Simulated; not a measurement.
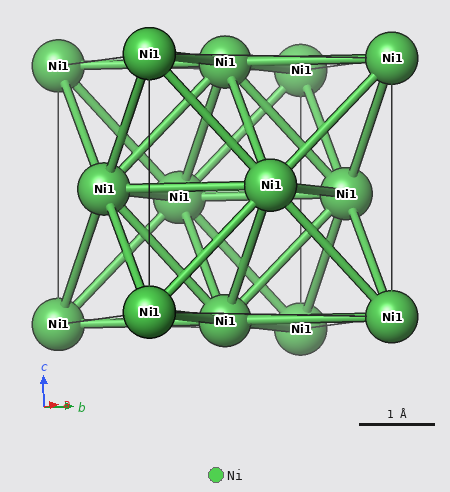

The input geometry (ball-and-stick view of the cell 4 times as large as that of the calculation, set on its symmetry axes, seen at an oblique angle; atoms are numbered from 1 in the order of the input). An atom can appear more than once, as a periodic image. Near neighbours in the periodic cell (some may lie outside the picture): Ni has 12 Ni at 2.45 Å.

Single-point calculation of Ni

The run: single-point calculation of Ni (1 atom in the cell). Method and program: DFT PBEsol, scalar-relativistic, plane waves, PAW, spin-polarised.

The structure derives from an entry of the Crystallography Open Database. It belongs to a series of runs on one base structure; here: bulk in the cell of the (1 0 0) plane. Figures and captions count atoms from 1; the log counts them from 0 in places.

## Input
```yaml
crystal:
  lattice:
    - [2.4488166067, 0.0, 0.0]
    - [0.0, 2.4488166067, 0.0]
    - [1.2244083033, 1.2244083033, 1.7315748285]
  atoms:
    - { symbol: Ni, position: [0.0, 0.0, 0.0], spin: 0.73 }
basis:
  ecutwfc: 420
kpoints:
  mp_grid: { grid: [14, 14, 20] }
hamiltonian:
  xc: pbesol
scf:
  occupations: { method: gaussian, width: 0.1 }
output:
  forces: true
  stress: true
  eigenvalues: true
  populations: true
magnetization:
  spin_polarized: true
```

Launched with:
```bash
dft run input.yaml --threads 4 --pin off --max-ram 10240MiB --backend cpu --events-out ev --progress --plain --runs-dir out
```

## Output
```
Warning: crystal.symmetry: narrowed to the stabiliser of the k-point mesh — unitary ops 48 → 4; excluded 44 operations that carry a point of the 14×14×20 mesh (shift [0, 0, 0]) off the mesh (the run samples exactly the mesh kpoints.mp_grid names, as under crystal.symmetry.detect: false, and its converged state has the mesh's symmetry, not the crystal's; ε∞, the Born charges and the force constants of a linear response (`dielectric:` by the response, `phonons.method: dfpt`) are averaged over those of the crystal's operations that the state keeps within a tolerance, where `mesh_tensors`, `unaveraged_element` or `gamma_mean_max_change_ev_ang2` stands beside them; a row that `dielectric.field_direction` solves alone is averaged likewise, with nothing beside; a Γ-centred mesh of equal divisions is mapped onto itself by every operation and keeps the whole group, as does a half-shifted one under kpoints.further_shifts: images)
Engine: dft, x86_64-unknown-linux-gnu
Pseudopotentials: kind: paw
Pseudopotential: Ni, paw, valence charge 18, recommended cutoff 420 eV (normal), Ni.paw
Functional definition: PBEsol
  exchange = pbesol_x
  correlation = pbesol_c
Crystal: 1 atoms, lattice volume = 10.384 Å³
Basis set: ecut = 420 eV, 181 PW (Γ), exchange–correlation on 36×36×36 points (8 copies of the dense FFT grid, shifted against one another)
Bands: 14, of which v1, the nominal top of the filled ones, is band 9 counted from 1 (8 counted from 0)
Symmetry: 4 space group operations
k-points: 1059 of 3920
Non-local potential: Ni, projectors of the file, l = 0: 3, l = 1: 2, l = 2: 3, l = 3: 1
PAW form: soft (Blöchl's): semilocal exchange-correlation on the pseudo side does not see the compensation charge
PAW frozen core: Ni, regenerated for the run's functional, and the local potential with it (the file was generated under x = pbe(κ = 0.804, μ = 0.2195149727645171), c = pbe(β = 0.06672455060314922))
PAW one-centre angular grid: Ni, 590 points (default); XC on 64 Gauss nodes
Initial density: superposition of atomic densities (chi_scale 0.1, normalization cell)
Starting moments: Σ|m| = 0.73 μB on 1 of 1 site
Initial wavefunctions: pseudopotential atomic-orbital guess
Functional: x = pbesol(κ = 0.804, μ = 0.12345679012345678), c = pbesol(β = 0.046)
SCF iter   1: F=—  HF=-5804.398896 eV  |F-HF|=—  |Δ(HF+E_count)|=         —  Δρ=1.11e-1 (↑3.03e-2 ↓1.11e-1)  dr2=1.21e0  dr2_m=1.64e-1  M=0.839 μB ∫|m|=0.894 μB  β_m=0.30  ethr=3.10e-3  ⟨swp⟩=5.3  Hψ=157163  notcnv=0
Mixer restart at iter 1: flushing history
preconditioner: auto → none  [metal: Δε(μ)=0.002 eV  Ē_g=16.341 eV  σ=0.100 eV  W_gap=0.01  n_scr=0 (ndim 8)  ℏωp=36.4 eV  f_vac=0.000  D(μ)=1.19/eV (n_scr^D=14)]
SCF iter   2: F=—  HF=-5804.042289 eV  |F-HF|=—  |Δ(HF+E_count)|=   3.57e-1  Δρ=5.94e-2 (↑5.94e-2 ↓3.23e-2)  dr2=4.02e-1  dr2_m=2.16e-2  M=0.741 μB ∫|m|=0.796 μB  β_m=0.25  ethr=3.10e-3  ⟨swp⟩=3.0  Hψ=71552  notcnv=0  defer=1227
SCF iter   3: F=—  HF=-5804.256198 eV  |F-HF|=—  |Δ(HF+E_count)|=   2.14e-1  Δρ=2.64e-2 (↑2.64e-2 ↓1.06e-2)  dr2=2.37e-2  dr2_m=2.24e-2  M=0.753 μB ∫|m|=0.814 μB  β_m=0.59  ethr=2.24e-3  ⟨swp⟩=2.5  Hψ=50880  notcnv=0  defer=1250
SCF iter   4: F=—  HF=-5804.898216 eV  |F-HF|=—  |Δ(HF+E_count)|=   6.42e-1  Δρ=2.80e-2 (↑7.58e-3 ↓2.80e-2)  dr2=6.88e-2  dr2_m=1.32e-2  M=0.650 μB ∫|m|=0.727 μB  β_m=0.59  ethr=1.32e-4  ⟨swp⟩=2.3  Hψ=60886  notcnv=0  defer=1303
SCF iter   5: F=—  HF=-5804.912952 eV  |F-HF|=—  |Δ(HF+E_count)|=   1.47e-2  Δρ=1.86e-2 (↑9.43e-3 ↓1.86e-2)  dr2=4.40e-2  dr2_m=2.73e-3  M=0.643 μB ∫|m|=0.719 μB  β_m=0.70  ethr=1.32e-4  ⟨swp⟩=1.0  Hψ=40684  notcnv=0  defer=1222
SCF iter   6: F=—  HF=-5804.973992 eV  |F-HF|=—  |Δ(HF+E_count)|=   6.10e-2  Δρ=1.88e-3 (↑1.88e-3 ↓9.92e-4)  dr2=5.30e-5  dr2_m=1.87e-4  M=0.614 μB ∫|m|=0.693 μB  β_m=0.85  ethr=1.32e-4  ⟨swp⟩=2.1  Hψ=50961  notcnv=0  defer=1327
SCF iter   7: F=—  HF=-5804.976624 eV  |F-HF|=—  |Δ(HF+E_count)|=   2.63e-3  Δρ=9.88e-4 (↑9.88e-4 ↓1.83e-4)  dr2=5.17e-5  dr2_m=2.80e-5  M=0.607 μB ∫|m|=0.688 μB  β_m=0.92  ethr=2.95e-7  ⟨swp⟩=2.0  Hψ=56584  notcnv=0  defer=1308
SCF iter   8: F=—  HF=-5804.976619 eV  |F-HF|=—  |Δ(HF+E_count)|=   4.38e-6  Δρ=7.49e-5 (↑7.49e-5 ↓5.20e-5)  dr2=1.79e-7  dr2_m=3.17e-7  M=0.607 μB ∫|m|=0.688 μB  β_m=0.82  ethr=2.87e-7  ⟨swp⟩=2.1  Hψ=39050  notcnv=0  defer=1307
SCF iter   9: F=—  HF=-5804.976621 eV  |F-HF|=—  |Δ(HF+E_count)|=   1.25e-6  Δρ=2.55e-5 (↑2.55e-5 ↓1.91e-5)  dr2=1.13e-7  dr2_m=6.76e-9  M=0.607 μB ∫|m|=0.688 μB  β_m=0.91  ethr=9.95e-10  ⟨swp⟩=2.2  Hψ=46201  notcnv=0  defer=1307
SCF iter  10: F=—  HF=-5804.976621 eV  |F-HF|=—  |Δ(HF+E_count)|=   1.31e-7  Δρ=6.20e-6 (↑1.80e-6 ↓6.20e-6)  dr2=1.23e-9  dr2_m=1.40e-9  M=0.607 μB ∫|m|=0.688 μB  β_m=0.86  ethr=6.26e-10  ⟨swp⟩=2.1  Hψ=38473  notcnv=0  defer=1307
SCF iter  11: F=-5804.976621 eV  HF=-5804.976621 eV  |F-HF|=2.28e-10  |Δ(HF+E_count)|=  2.86e-10  Δρ=1.44e-6 (↑8.44e-7 ↓1.44e-6)  dr2=3.15e-10  dr2_m=1.04e-11  M=0.607 μB ∫|m|=0.688 μB  ethr=6.82e-12  ⟨swp⟩=3.9  Hψ=102362  notcnv=0
SCF 1 converged in 11 iterations: F = -5804.976621 eV  dr2 = 3.15e-10
  greatest PAW one-centre occupation: 1.001 electrons in one spin orbital (limit 2), on the Ni atom at site 0 (counted from 0), in its partial waves of l = 1
```

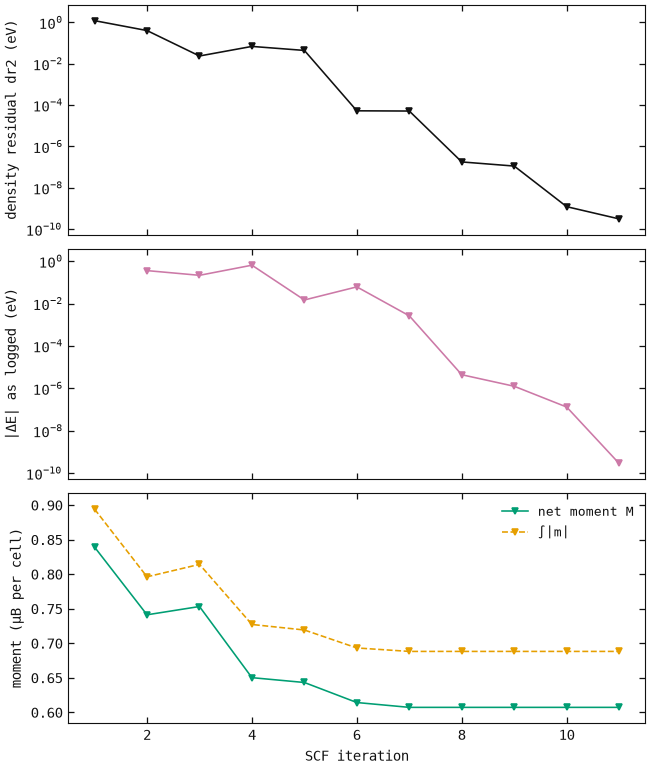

Convergence of the self-consistent field: density residual dr2, size of the energy change and magnetic moment against the SCF iteration. The residual comes down, with one marked jump up, by a factor of about 3, at step 4. The net moment goes from 0.8 to 0.6 μB per cell.

```
SCF converged after 11 iterations
Magnetization: 0.6074 μB (9.3037 up, 8.6963 down)
Absolute magnetization: 0.6889 μB (∫|ρ↑−ρ↓|, with the PAW one-centre terms)
Spin contamination: 0.0055 ħ² per cell (⟨S²⟩ above its minimum at these occupations)
Per-site moments (μB) at R_I (Å): [(0.6422817175054414, 1.010136850267678)]
Free energy (F): -5804.976621 eV
Harris-Foulkes:  -5804.976621 eV  (|F-HF|=2.28e-10)
Internal energy: -5804.967849 eV  (E = F + TS)
E sigma→0 (E₀):  -5804.972235 eV
Entropy (-TS):   -0.008772 eV (-8.772 meV/atom)
Fermi energy:    19.091216 eV
--- Per-component energies (eV) ---
  E_band       = -268.343633
  E_kinetic    = 283.234363
  E_local      = -3358.136567  (includes V_loc(G=0)·N_el)
  E_nonlocal   = 635.817438
  E_hartree    = 1401.269774
  E_xc         = -84.902460
  E_vxc        = -109.892873  (∫ρ·V_xc dr)
  E_paw        = -1594.131466  (= ΣΔE_a)
  E_vpaw       = -521.907366  (= ΣTr[D̂ρ^β])
  E_aug_tail   = 0.000482  (compensation charges beyond the density's cutoff)
  E_ewald      = -3088.316702
  E_core_change = 0.197289  (= ΣΔE_core)
  E_smearing   = -0.008772  (= −TS)
  E_closure    = -0.000000  (closes the sum)
  Σ components = -5804.976621   (vs F -5804.976621, Δ=0.00e0)
--- Forces (eV/Å), atoms counted from 1 ---
  atom   1  Ni     0.00000000     0.00000000     0.00000000
  max |Σ_I F_I| component: 0.00e0 eV/Å
--- Stress (GPa, compression-positive) ---
       -0.190098      -0.016793       0.019482
       -0.016793      -0.190098       0.019482
        0.019482       0.019482       0.016935
  P = ⅓ Tr σ = -0.1211 GPa (-1.211 kbar)
--- Band table (eV; the first three rows and the last of 2118) ---
  k-point 0 ↑: bands = ["-84.3405", "-44.7196", "-44.7176", "-44.7172", "9.5859", "16.5205", "16.5219", "16.5248", "17.7865", "17.7874", "42.9121", "47.2357", "47.2372", "47.2373"]
  k-point 1 ↑: bands = ["-84.3391", "-44.7258", "-44.7201", "-44.7197", "9.7213", "16.4733", "16.5600", "16.5614", "17.7398", "17.8050", "42.6461", "46.1141", "46.1144", "46.5374"]
  k-point 2 ↑: bands = ["-84.3351", "-44.7441", "-44.7271", "-44.7266", "10.1214", "16.3253", "16.6774", "16.6788", "17.6053", "17.8584", "42.0353", "44.2593", "44.2596", "45.0900"]
  k-point 1058 ↓: bands = ["-83.4799", "-44.1889", "-44.0333", "-44.0331", "14.4308", "15.1748", "19.1888", "19.4839", "19.4890", "21.3955", "28.9065", "34.2249", "34.2272", "39.3673"]
--- Löwdin populations: 1 site ---
  site symbol       q [e]    m [muB]
     0     Ni     17.7760     0.6347
  spilling = 0.012442 (of n_electrons = 18.000000)
```

## File populations.tsv
```
# site	symbol	l	j	q_up	q_dn
# orbitals = lowdin
# n_electrons = 18.000000
# spilling = 0.012442
0	Ni	0_3S	-	0.997775	0.997848
0	Ni	0_4S	-	0.470328	0.483017
0	Ni	1_3P	-	2.998958	2.998935
0	Ni	2_3D	-	4.738320	4.090869
```

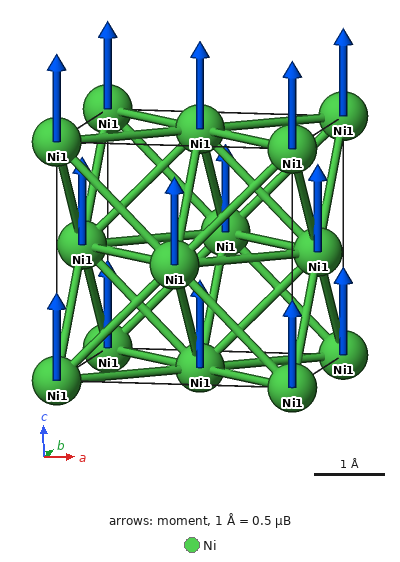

Magnetic moments of the sites as blue arrows (ball-and-stick view of the cell 4 times as large as that of the calculation, set on its symmetry axes, seen slightly off an axis; atoms are numbered from 1 in the order of the input); small moments hardly show. The run is collinear, so the axis drawn is arbitrary. Site moments: Ni1 (0.64 μB). They are counted near the atoms and needn't add up to the moment of the cell.

## Results in brief

```tsv
quantity	value
outcome	converged
space group (tolerance 0.01 Å)	Fm-3m (225)
electrons treated	18
free energy	−5804.9766 eV
Fermi energy	19.091 eV
gap on the k-point mesh	none (metallic)
net moment of the cell	0.61 μB
integrated absolute moment	0.69 μB
pressure	−0.12 GPa
largest force (length of the vector)	under 0.001 eV/Å
hardware	4 threads of Intel Xeon @ 2.50GHz (Skylake/Cascade Lake), 32 GiB of memory available, shared host
wall time	10 s (CPU time 36 s)
peak memory	0.64 GiB
```

## Remarks

Warnings of the run: the k-point mesh lowers the symmetry that the run can use.
